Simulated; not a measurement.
# The crystal structure of Na₂PdF₆

Na₂PdF₆, trigonal, space group P321 (No. 150); a = 9.276 Å and c = 5.202 Å. This is the relaxed structure, by PBEsol.

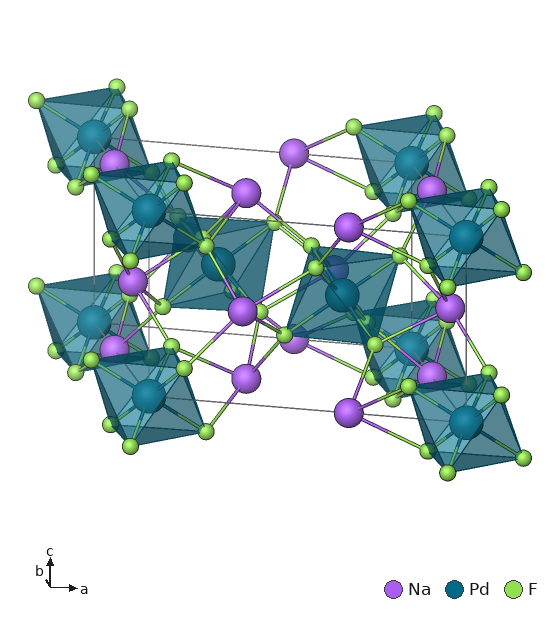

The Pd atoms sit inside the shaded polyhedra. Thin lines mark the conventional cell. Atoms beyond the cell are drawn where they complete the neighbours of those inside.

Around each Na lie six F, 2.24–2.41 Å away. Each Pd has six F neighbours, 1.91–1.92 Å away, at the corners of an octahedron. No two PdF₆ octahedra have an atom in common. Each F is bound to two Na and one Pd. The bonds link all atoms into one three-dimensional net.

With 3 formula units in a cell of 387.6 Å³ the density is 3.42 g/cm³. The structure is taken as given: this run doesn't tell whether it is the form that the compound takes at room conditions.

Measured cost: 3.4 min on 4 threads of Arm Neoverse V2, shared host (cell relaxation, PBEsol, Na2PdF6, 27 atoms, k-mesh 4×4×5, cutoff 420 eV).
